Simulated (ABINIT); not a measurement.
# Bands of KCl along high-symmetry lines

Sylvite (KCl) (space group Fm3̄m, No. 225), with a = 6.293 Å. These bands were computed with PBE in ABINIT (a plane-wave cutoff of 898 eV). Dots are the computed points. Zero is the top of the valence band.

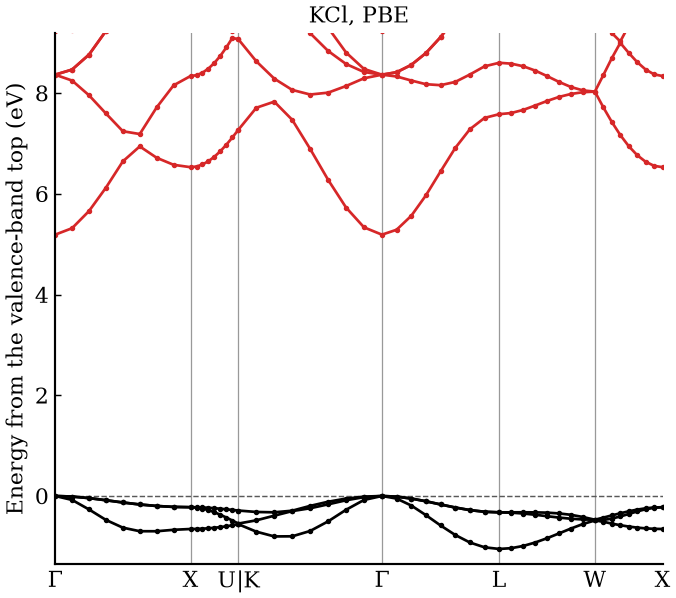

## Questions

1. Where on the path does the valence band peak?
2. Where does the lowest empty state lie?
3. Is the gap on this path direct, and how large is it?

## Answers

1. At Γ.
2. At Γ.
3. Direct, 5.19 eV.

Gaps from PBE tend to fall short of measured ones, often by a third or more.

Wall times in the study that this comes from, which may hold more runs than are used here (ABINIT, PBE, KCl, 2 atoms, cutoff 33 Ha), all on 4 MPI ranks of Intel Xeon Platinum 8259CL at 2.50GHz (Skylake/Cascade Lake), shared host:

| run | k-mesh | wall time |
| --- | --- | --- |
| SCF | 6×6×6 | 19 s |
| bands | – | 30 s |

Each time is that of one step. Some steps read the files of earlier runs, which need not all be listed here.
